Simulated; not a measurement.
# Spin waves in CrCl₃

CrCl₃ (space group R3̄, No. 148), with a = 5.996 Å and c = 17.885 Å. Magnons computed with PBEsol with a Hubbard term (U − J = 3.5 eV on Cr, a chosen value on which the result depends), from exchange couplings between the atomic moments.

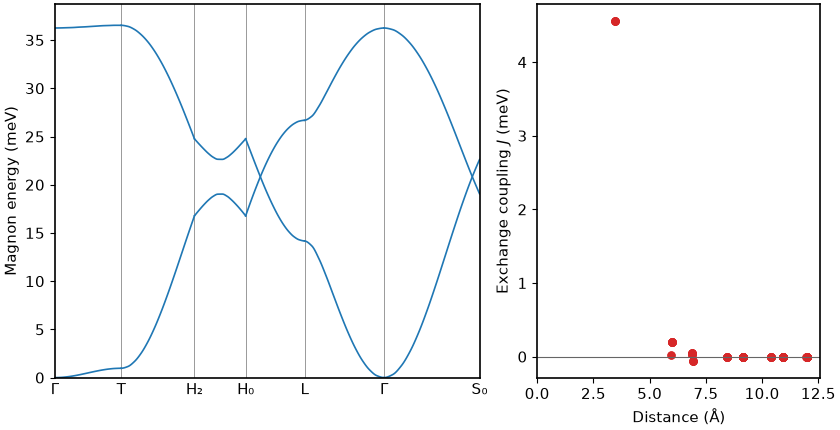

The order computed is ferromagnetic, with moments of 2.82 μB on Cr. It is the lowest of the few orders that were tried for this material, which needn't be the order found in nature. Two branches, one for each magnetic atom of the cell, reach up to 36.5 meV, at T. From Γ towards T the lowest branch starts as the square of the wavevector, as it should in a ferromagnet; the stiffness in that direction is about 8.5 meV Å². The right-hand panel shows the strongest couplings. The largest, 4.6 meV between Cr atoms 3.46 Å apart, favours parallel moments. Energies are minus the sum of J e·e′ over all pairs, each counted twice, with unit vectors e. The energy of a magnon is set by couplings divided by the moment that turns. Here that is 3.0 μB an atom, more than the 2.8 μB inside the region counted as the atom: part of the spin density lies outside it. The calculation knows no magnetic anisotropy, which would open a small gap at Γ.

Run time: 5.6 min on 8 threads of Arm Neoverse N1, shared host (SCF, exchange couplings and bands, from a saved state, PBEsol+U, spin-polarised, CrCl3, 8 atoms, k-mesh 6×6×6, cutoff 420 eV). The earlier runs whose files it reads are not counted.
